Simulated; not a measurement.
# Magnetic order in a calculation of EuAg₄Sb₂

EuAg₄Sb₂ (space group R3̄m, No. 166). Collinear spins, PBE+U. Arrows show the moments; their direction in space is only a way to draw them. Other atoms are drawn small. Thin lines mark a cell that repeats in the calculation.

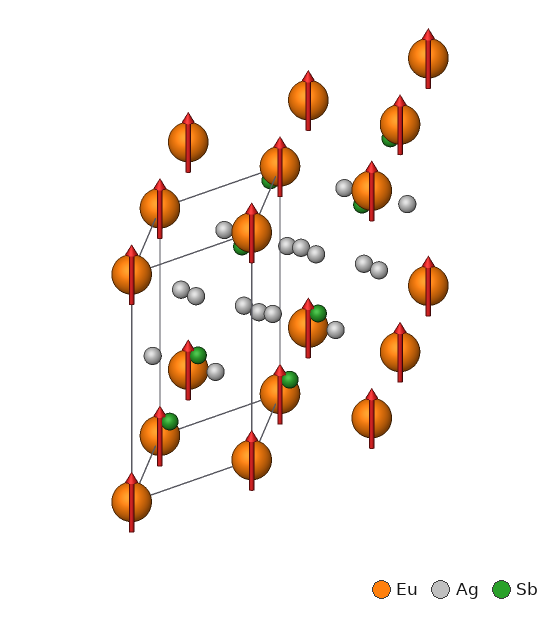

The Eu atoms carry 6.94 μB each, as the program attributes them to the atoms. The cell that ran holds one such atom, so the moments of all Eu atoms are parallel by construction. One run doesn't tell whether another order has a lower energy.

The run (SCF, PBE+U, spin-polarised, EuAg4Sb2, 7 atoms, k-mesh 12×12×12, cutoff 420 eV) took 2.7 min on 4 threads of Arm Neoverse V2, shared host.
